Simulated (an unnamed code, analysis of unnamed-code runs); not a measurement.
# S_Zr in monolayer ZrS2: energy, spin and levels

Question: what does S_Zr cost in monolayer ZrS2, which spin state does it take, and where do its states lie against the vacuum level? Model: a cell of 27 host atoms with 1 Zr taken out and 1 S put in, with vacuum above and below.

Method: plane-wave PAW DFT, PBEsol; supercells relaxed in a periodic cell with vacuum, the primitive cell and the final single points with the Coulomb interaction cut along the normal, in the unnamed code.

## (1) The starting structure

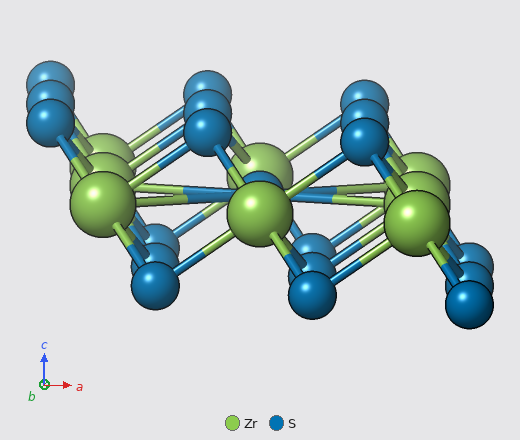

The cell as given, nearly edge on (zirconium green, sulfur blue).

The cell holds 27 atoms: 8 Zr and 19 S. Its edges and angles: a = 10.898 Å, b = 10.898 Å, c = 33.000 Å, α = 90.0°, β = 90.0°, γ = 120.0°. It derives from ZrS2 (ZrS2 monolayer (from P-3m1)), repeated 3×3×1. Vacuum lies along c. Nearest the centre at fractional (0.667, 0.667, 0.500): S22 at 0.00 Å, S26 at 2.55 Å, S27 at 2.55 Å, S23 at 2.55 Å, S18 at 2.55 Å, S14 at 2.55 Å, S15 at 2.55 Å, Zr7 at 3.63 Å.

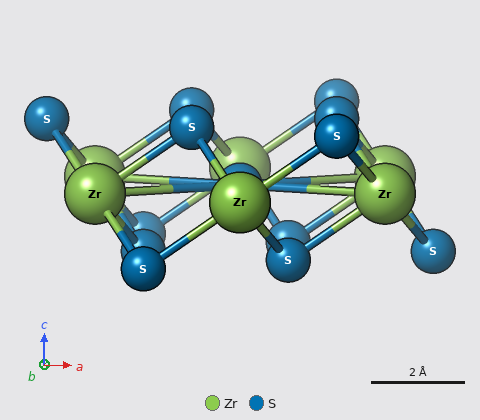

The atoms within 5 Å of the centre.

Structure file:

```xyz
27
Lattice="10.8980 0.0000 0.0000 -5.4490 9.4379 0.0000 0.0000 0.0000 33.0000" Properties=species:S:1:pos:R:3
Zr   -1.8163    3.1460   16.5000
S     0.0000    2.0973   15.0522
S     1.8163    1.0487   17.9478
Zr   -3.6327    6.2919   16.5000
S    -1.8163    5.2433   15.0522
S     0.0000    4.1946   17.9478
Zr   -5.4490    9.4379   16.5000
S    -3.6327    8.3893   15.0522
S    -1.8163    7.3406   17.9478
Zr    1.8163    3.1460   16.5000
S     3.6327    2.0973   15.0522
S     5.4490    1.0487   17.9478
Zr    0.0000    6.2919   16.5000
S     1.8163    5.2433   15.0522
S     3.6327    4.1946   17.9478
Zr   -1.8163    9.4379   16.5000
S     0.0000    8.3893   15.0522
S     1.8163    7.3406   17.9478
Zr    5.4490    3.1460   16.5000
S     7.2653    2.0973   15.0522
S     9.0816    1.0487   17.9478
S     3.6327    6.2919   16.5000
S     5.4490    5.2433   15.0522
S     7.2653    4.1946   17.9478
Zr    1.8163    9.4379   16.5000
S     3.6327    8.3893   15.0522
S     5.4490    7.3406   17.9478
```

The cell's shortest repeat is 10.9 Å.

## (2) The perfect sheet

One layer is cut from the bulk crystal and relaxed, atoms and in-plane cell, with the Coulomb interaction cut along the normal so that the layer doesn't feel its images.

Contents of cell/input.yaml:

```yaml
crystal:
  lattice:
    - [3.691383, 0.0, 0.0]
    - [-1.845691, 3.196831, 0.0]
    - [0.0, 0.0, 26.874465]
  atoms:
    - { symbol: Zr, position: [0.0, 1.0, 0.5] }
    - { symbol: S, position: [0.3333333, 0.6666667, 0.4465205] }
    - { symbol: S, position: [0.6666667, 0.3333333, 0.5534795] }
  periodic: [true, true, false]
basis:
  ecutwfc: 420
  xc_grid: 2
hamiltonian:
  xc: pbesol
kpoints:
  mp_grid: { grid: [10, 10, 1] }
scf:
  occupations: { method: fermi_dirac, width: 0.02 }
  max_iter: 80
relax:
  f_tol: 0.005
  max_steps: 60
  cell: {}
output:
  forces: true
checkpoint:
  write: "../cell.run"
  compress: false
  write_wavefunctions: false
  write_every: 100000
```

Started as:

```
$ dft run input.yaml --threads 4 --pin off --max-ram 15073MiB --backend cpu --events-out ev --progress --plain --runs-dir out
```

Numbers of over 12 decimals in the logs are rounded to 6 here.

What it wrote:

```text
[... repeated set-up lines and file paths are left out, and long positions are rounded to six places ...]
Warning: crystal.periodic: the lattice vector that does not repeat stood 0.000° off the slab's normal, 26.874 Å along it as the deck builds it. [...]
crystal.periodic: the lattice vector that does not repeat stood 0.000° off the slab's normal, 26.874 Å along it as the deck builds it. [...]
Engine: dft, aarch64-unknown-linux-gnu
Pseudopotentials: kind: paw
Pseudopotential: Zr, paw, valence charge 12, recommended cutoff 420 eV (normal), Zr.paw
Pseudopotential: S, paw, valence charge 6, recommended cutoff 420 eV (normal), S.paw
Functional definition: PBEsol
  exchange = pbesol_x
  correlation = pbesol_c
Crystal: 3 atoms, lattice volume = 348.699 Å³
Basis set: ecut = 420 eV, 6807 PW (Γ), exchange–correlation on 50×50×400 points (8 copies of the dense FFT grid, shifted against one another)
Bands: 16, of which v1, the nominal top of the filled ones, is band 12 counted from 1 (11 counted from 0)
Symmetry: 12 space group operations
Space group: P-3m1 (ITA 164), of the structure as read, at distance tolerance 7.0e-5 Å
k-points: 14 of 100
Non-local potential: Zr, projectors of the file, l = 0: 3, l = 1: 2, l = 2: 2, l = 3: 2
Non-local potential: S, projectors of the file, l = 0: 2, l = 1: 2, l = 2: 2
PAW form: soft (Blöchl's): semilocal exchange-correlation on the pseudo side does not see the compensation charge
PAW frozen core: Zr, regenerated for the run's functional, and the local potential with it (the file was generated under x = pbe(κ = 0.804, μ = 0.219515), c = pbe(β = 0.066725))
PAW frozen core: S, regenerated for the run's functional, and the local potential with it (the file was generated under x = pbe(κ = 0.804, μ = 0.219515), c = pbe(β = 0.066725))
PAW one-centre angular grid: Zr, 590 points (default); XC on 64 Gauss nodes
PAW one-centre angular grid: S, 110 points (default); XC on 64 Gauss nodes
Initial density: superposition of atomic densities (neutral atoms: chi_scale 0, normalization atom), corrected by the library's trained network
Initial wavefunctions: pseudopotential atomic-orbital guess
Functional: x = pbesol(κ = 0.804, μ = 0.123457), c = pbesol(β = 0.046)
SCF iter   1: F=—  HF=-5903.101713 eV  |F-HF|=—  |Δ(HF+E_count)|=         —  Δρ=2.48e-3  dr2=4.20e-2  ethr=1.77e-3  ⟨swp⟩=13.5  Hψ=2078  notcnv=0
preconditioner: auto → none  [insulator: Δε(μ)=1.083 eV  Ē_g=7.597 eV  σ=0.020 eV  W_gap=1.00  n_scr=16 (ndim 8)  ℏωp=8.0 eV  f_vac=0.772  D(μ)=0.00/eV (n_scr^D=0)  ε∞_Penn≈2.1]
SCF iter   2: F=—  HF=-5903.102416 eV  |F-HF|=—  |Δ(HF+E_count)|=   7.02e-4  Δρ=2.01e-3  dr2=4.56e-2  ethr=1.75e-4  ⟨swp⟩=4.7  Hψ=697  notcnv=0
[...]
relax step   1: F+E_penalty+E_count = -5903.09398893 eV  Δ(F+E_penalty+E_count) = +0.000e0 eV  max|allowed force component| = 1.897e-1 eV/Å  Δτ_max = 0.0000 Å  P = -1.850 N/m  Ω = 348.699 Å³  fix = [c, alpha, beta]  reactions: c -0.000 N/m  (7 SCF iters, dr2 threshold 1.00e-7 eV, accepted)
[...]
relax step   2: F+E_penalty+E_count = -5903.11164949 eV  Δ(F+E_penalty+E_count) = -1.766e-2 eV  max|allowed force component| = 1.556e-1 eV/Å  Δτ_max = 0.0057 Å  P = +0.251 N/m  Ω = 338.810 Å³  energy of the carried Pulay correction = +1.764e-4 eV  fix = [c, alpha, beta]  reactions: c +0.000 N/m  (6 SCF iters, dr2 threshold 3.00e-7 eV, accepted)
[...]
relax step   5: F+E_penalty+E_count = -5903.11373410 eV  Δ(F+E_penalty+E_count) = +1.787e-4 eV  max|allowed force component| = 2.629e-3 eV/Å  Δτ_max = 0.0000 Å  P = +0.026 N/m  Ω = 337.692 Å³  fix = [c, alpha, beta]  reactions: c +0.000 N/m  stress off target by 2.57e-2 N/m on what of the cell is left free  SCF on the basis re-selected at this cell (its energy is not comparable with the rows above)  (6 SCF iters)
basis re-selected at this cell: Δ(F+E_penalty+E_count) = +1.787e-4 eV, ΔP = -0.001 N/m vs the last step (what re-selecting the basis moved, of the pressure what is left beyond the Pulay correction that the steps carried, after the strain that the cell walked [...]
SCF converged after 6 iterations
Free energy (F): -5903.113734 eV
Harris-Foulkes:  -5903.113734 eV  (|F-HF|=6.37e-12)
Internal energy: -5903.113734 eV  (E = F + TS)
E sigma→0 (E₀):  -5903.113734 eV
Fermi energy:    -5.865735 eV
--- Per-component energies (eV) ---
  E_band       = -484.528552
  E_kinetic    = 546.845059
  E_local      = -28575.101988  (includes V_loc(G=0)·N_el)
  E_nonlocal   = 136.645928
  E_hartree    = 13931.776522
  E_xc         = -353.434082
  E_vxc        = -365.896187  (∫ρ·V_xc dr)
  E_paw        = -4067.733252  (= ΣΔE_a)
  E_vpaw       = -90.574337  (= ΣTr[D̂ρ^β])
  E_aug_tail   = 0.000025  (compensation charges beyond the density's cutoff)
  E_ewald      = 12477.598434
  E_core_change = 0.289619  (= ΣΔE_core)
  E_smearing   = -0.000000  (= −TS)
  E_closure    = -0.000000  (closes the sum)
  Σ components = -5903.113734   (vs F -5903.113734, Δ=0.00e0)
--- Forces (eV/Å), atoms counted from 1 ---
  atom   1  Zr     0.00000000    -0.00000000     0.00000000
  atom   2  S     -0.00000000    -0.00000000    -0.00262925
  atom   3  S      0.00000000     0.00000000     0.00262925
  max |Σ_I F_I| component: 1.85e-17 eV/Å
--- 2D stress c σ (N/m, compression-positive) ---
        0.025726       0.000000       0.000000
        0.000000       0.025726      -0.000000
        0.000000      -0.000000       0.000000
  P = ½ c Tr σ = 0.0257 N/m
--- Relaxed structure (4 steps of the walk, 4 accepted, 1 SCFs on fresh bases) ---
  F+E_penalty+E_count = -5903.11373410 eV   max|allowed force component| = 2.629e-3 eV/Å   (the final SCF, on the basis selected at the relaxed cell)
  cell:  # Å, volume = 337.6920 Å³
    - [3.632655, -2.840824921906978e-7, 0]
    - [-1.816327, 3.145972, 0]
    - [0, 0, 29.54893180387]
  atoms:
    - { symbol: Zr, position: [0, 1.0, 0.454745] }
    - { symbol: S, position: [0.333333, 0.666667, 0.405749] }
    - { symbol: S, position: [0.666667, 0.333333, 0.503741] }
```

Elapsed: 9.3 s, on 4 threads of Arm Neoverse V1, shared host; peak memory 0.6 GiB; 30 s of CPU time.

The in-plane vectors went from 3.691 and 3.691 Å, as in the bulk, to 3.633 and 3.633 Å; the layer is 2.90 Å thick between its outer atoms.

## (3) Does the sheet stay flat and symmetric?

The defect-free supercell is relaxed from atoms displaced by 0.08 Å at random. A buckling or a charge-density wave of the sheet itself would otherwise be counted to the defect.

Contents of pristine.relax/input.yaml:

```yaml
crystal:
  lattice:
    - [10.897965383, -8.522e-07, 0.0]
    - [-5.4489819534, 9.4379152974, 0.0]
    - [0.0, 0.0, 15.0]
  atoms:
    - { symbol: Zr, position: [0.0, 0.3333333333, 0.5] }
    - { symbol: S, position: [0.1111111111, 0.2222222222, 0.4034820293] }
    - { symbol: S, position: [0.2222222222, 0.1111111111, 0.5965179707] }
    - { symbol: Zr, position: [0.0, 0.6666666667, 0.5] }
[... 17 atom lines left out ...]
    - { symbol: Zr, position: [0.6666666667, 0.6666666667, 0.5] }
    - { symbol: S, position: [0.7777777778, 0.5555555556, 0.4034820293] }
    - { symbol: S, position: [0.8888888889, 0.4444444444, 0.5965179707] }
    - { symbol: Zr, position: [0.6666666667, 1.0, 0.5] }
    - { symbol: S, position: [0.7777777778, 0.8888888889, 0.4034820293] }
    - { symbol: S, position: [0.8888888889, 0.7777777778, 0.5965179707] }
basis:
  ecutwfc: 420
  xc_grid: 2
hamiltonian:
  xc: pbesol
kpoints:
  mp_grid: { grid: [2, 2, 1] }
scf:
  occupations: { method: fermi_dirac, width: 0.01 }
  max_iter: 80
output:
  forces: true
relax:
  f_tol: 0.015
  max_steps: 100
  random_displacement: { amplitude: 0.08, seed: 4607 }
```

What it wrote:

```text
[...]
Crystal: 27 atoms, lattice volume = 1542.811 Å³
Basis set: ecut = 420 eV, 30183 PW (Γ), exchange–correlation on 150×150×216 points (8 copies of the dense FFT grid, shifted against one another)
Bands: 135, of which v1, the nominal top of the filled ones, is band 108 counted from 1 (107 counted from 0)
Symmetry: 1 space group operations
k-points: 4
[...]
SCF iter   1: F=—  HF=-53127.267802 eV  |F-HF|=—  |Δ(HF+E_count)|=         —  Δρ=3.20e-3  dr2=3.04e-1  ethr=1.77e-3  ⟨swp⟩=7.0  Hψ=2286  notcnv=0  defer=44
[...]
SCF iter   8: F=-53127.212839 eV  HF=-53127.212839 eV  |F-HF|=7.41e-9  |Δ(HF+E_count)|=   1.40e-7  Δρ=4.47e-6  dr2=5.96e-7  ethr=2.60e-9  ⟨swp⟩=4.0  Hψ=1476  notcnv=0
SCF 1 converged in 8 iterations: F = -53127.212839 eV  dr2 = 5.96e-7
[...]
- { symbol: Zr, position: [-0.000354, 0.666360, 0.499905] }
    - { symbol: S, position: [0.110724, 0.555336, 0.403290] }
    - { symbol: S, position: [0.221792, 0.444179, 0.596228] }
    - { symbol: Zr, position: [-0.000355, 0.999717, 0.499630] }
    - { symbol: S, position: [0.110736, 0.888505, 0.403269] }
    - { symbol: S, position: [0.221941, 0.777561, 0.596227] }
    - { symbol: Zr, position: [0.332979, 0.333065, 0.499928] }
    - { symbol: S, position: [0.444126, 0.222049, 0.403341] }
    - { symbol: S, position: [0.555105, 0.110787, 0.596246] }
    - { symbol: Zr, position: [0.333002, 0.666403, 0.499723] }
[...]
- { symbol: Zr, position: [0.332957, 0.999712, 0.499646] }
[...]
- { symbol: Zr, position: [0.666283, 0.333027, 0.499824] }
[...]
- { symbol: Zr, position: [0.666342, 0.666396, 0.499580] }
    - { symbol: S, position: [0.777491, 0.555222, 0.403310] }
    - { symbol: S, position: [0.888554, 0.444073, 0.596254] }
    - { symbol: Zr, position: [0.666312, 0.999729, 0.499870] }
    - { symbol: S, position: [0.777383, 0.888670, 0.403218] }
    - { symbol: S, position: [0.888453, 0.777536, 0.596175] }
[key lines of the parts left out:]
SCF converged after 7 iterations
Free energy (F): -53127.920729 eV
Fermi energy:    -0.594093 eV
```

Wall time 68 s (4 threads); peak memory 4.1 GiB; 4.3 min of CPU time.

A first try of the k-points missed the dense mesh's energy by 64 meV an atom, so the mesh was refined. At a 2×2×1 Γ-centred mesh the symmetric supercell lies within 4 meV an atom of the primitive cell's dense mesh.

It returns to the energy of the symmetric cell, so the symmetric sheet is kept as the host.

## (4) Band edges against the vacuum level

With the interaction cut along the normal, the potential far from the sheet is the zero of energy, so band edges and defect states of different cells share one scale, as long as a cell has no dipole along the normal.

Contents of host/input.yaml:

```yaml
crystal:
  lattice:
    - [3.6326551277, -2.841e-07, 0.0]
    - [-1.8163273178, 3.1459717658, 0.0]
    - [0.0, 0.0, 33.0]
  atoms:
    - { symbol: Zr, position: [0.0, 1.0, 0.5] }
    - { symbol: S, position: [0.3333333333, 0.6666666667, 0.4561281952] }
    - { symbol: S, position: [0.6666666667, 0.3333333333, 0.5438718048] }
  periodic: [true, true, false]
basis:
  ecutwfc: 420
  xc_grid: 2
hamiltonian:
  xc: pbesol
kpoints:
  mp_grid: { grid: [6, 6, 1] }
  band_path: { path: [VBM, CBM], npoints: 1 }
scf:
  occupations: { method: fixed }
  max_iter: 80
output:
  forces: true
  eigenvalues: true
  write_potential: true
  volumetric_format: npy
```

What it wrote:

```text
[...]
Crystal: 3 atoms, lattice volume = 377.132 Å³
Basis set: ecut = 420 eV, 7287 PW (Γ), exchange–correlation on 50×50×450 points (8 copies of the dense FFT grid, shifted against one another)
Bands: 16, of which v1, the nominal top of the filled ones, is band 12 counted from 1 (11 counted from 0)
Symmetry: 12 space group operations
[...]
k-points: 7 of 36
[...]
SCF iter   1: F=—  HF=-5903.107837 eV  |F-HF|=—  |Δ(HF+E_count)|=         —  Δρ=2.14e-3  dr2=3.24e-2  ethr=1.77e-3  ⟨swp⟩=7.1  Hψ=719  notcnv=0  defer=13
[...]
SCF iter   7: F=-5903.102296 eV  HF=-5903.102296 eV  |F-HF|=3.85e-9  |Δ(HF+E_count)|=   1.08e-7  Δρ=8.30e-7  dr2=4.99e-9  ethr=4.17e-10  ⟨swp⟩=24.6  Hψ=1412  notcnv=0
SCF 1 converged in 7 iterations: F = -5903.102296 eV  dr2 = 4.99e-9
[...]
NSCF: frozen V_eff on 7 k-points
[...]
WARN: The output density's exchange-correlation potential varies sharply where the density is thin. Do not read a vacuum level from v_tot or v_xc, or from such a field of the output density. [...]
SCF converged after 7 iterations
Free energy (F): -5903.102296 eV
[...]
Internal energy: -5903.102296 eV  (E = F + TS)
E sigma→0 (E₀):  -5903.102296 eV
Fermi energy:    -6.375083 eV
[...]
--- Forces (eV/Å), atoms counted from 1 ---
  atom   1  Zr    -0.00000000     0.00000000     0.00000000
  atom   2  S     -0.00000000     0.00000000     0.00825610
  atom   3  S     -0.00000000    -0.00000000    -0.00825610
  max |Σ_I F_I| component: 5.55e-17 eV/Å
--- Band table (eV; the first three rows and the last of 7) ---
[...]
[... further k-points left out ...]
```

Run time: 2.9 s. Hardware: 4 threads; peak memory 0.59 GiB.

In the SCF lines HF is the Harris–Foulkes energy and dr2 the Hartree energy of the density residual, in eV; the loop may stop once dr2 is under the threshold and the program's other checks hold. Hψ counts applications of the Hamiltonian.

The band edges were searched for over the zone, on the density of this mesh. The valence top lies 6.38 eV and the conduction bottom 5.34 eV below the vacuum level: a gap of 1.03 eV.

(Continued in part 2 of 2.)

[Logs are printed without paths, hosts, clocks, repeated set-up lines and the standing remarks that a program may print on its own settings, such as how far it seeks lower states.]

[Hosts, paths, dates, database ids (printed as entryN), source tags and the programs' standing remarks are cut or masked in the printed files.]

[Maps of the electrostatic potential energy from the unnamed code leave out the sawtooth potential of an applied field or a dipole correction, so their vacuum need not be flat.]
